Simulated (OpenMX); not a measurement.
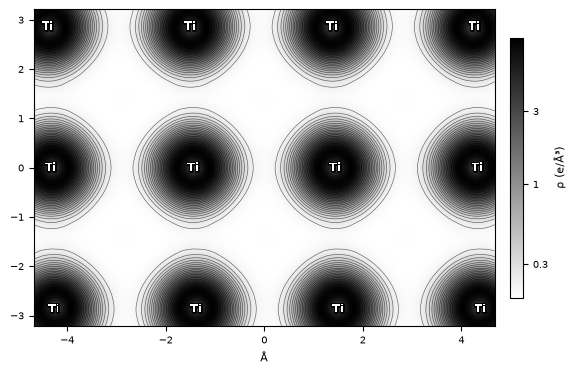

The picture shows: Ti. Valence pseudo-density on the (110) plane of the conventional cell.

Space group P-1; changed on purpose from its base cell (cell strained at random at fixed volume); computed pressure about 4 GPa in this cell.

All numbers below come from Kohn-Sham DFT of a periodic cell, PBE, OpenMX 2013 PBE set (OpenMX 3.8.5).

In a pseudopotential calculation such maps are meaningful between the atoms, not at the nuclei.

### Describe what can be read from this map.

The plane passes through Ti nuclei.
Ti–Ti (2.88 Å): the density is about 0.2 e/Å³ at the midpoint.
Between the atoms the lowest density in this plane is 0.18 e/Å³.

Time and hardware: the PBE single point behind this took 51 s (wall time) on one thread of Arm Neoverse V1. Command: `openmx Ti.dat -nt 1 > Ti.std`. The host was shared with other jobs.
